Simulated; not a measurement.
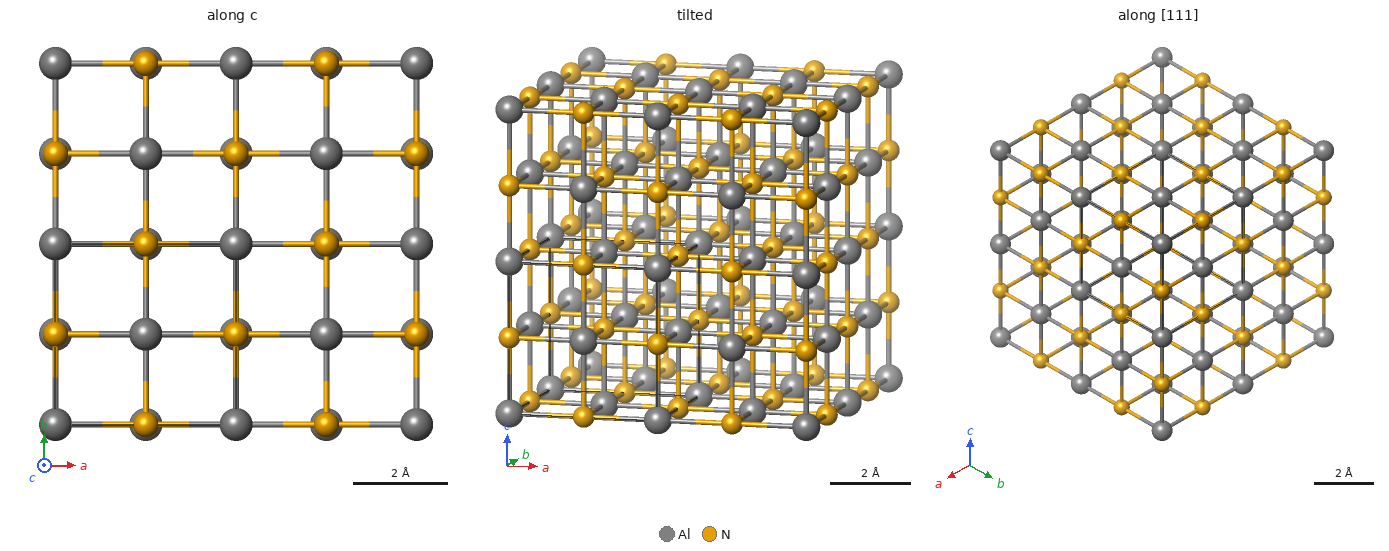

This ball-and-stick model is shown along the c axis, slightly off an axis and along [111]. Shown are 2×2×2 repeats of the conventional unit cell, one of them outlined in solid lines. Cell: a = 3.875 Å, b = 3.875 Å, c = 3.875 Å, α = 90.00°, β = 90.00°, γ = 90.00°.

What structure is drawn here?

The structure is one of AlN. Space group Fm-3m (No. 225), lattice face-centred cubic. The structure is of the kind named rock salt (NaCl type). Cell content 4 Al, 4 N; Z = 4. Around each Al lie six N in an octahedral arrangement at about 1.9 Å. Around each N lie six Al in an octahedral arrangement at about 1.9 Å. The bonds build a three-dimensional framework.

The starting point was a structure as deposited in the Crystallography Open Database. The cell was then strained or its atoms displaced on purpose. The atoms were relaxed in a fixed cell with DFT, PBE, plane-wave PAW, scalar-relativistic, frozen cores.

At this level of theory the cell isn't at rest (compressed, at 50 GPa), so its distances can differ from those at equilibrium, the more so the softer the solid.

The run behind this (2 atoms in its input) needed 5 s of wall time on one thread of Intel Xeon at 2.5 GHz (Skylake/Cascade Lake), with a peak memory of 0.31 GiB. The command was `dft run input.yaml --threads 1 --pin off --max-ram 3072MiB --backend cpu --events-out ev --progress --plain --runs-dir out`. The host was shared with other jobs. The program was a development build.
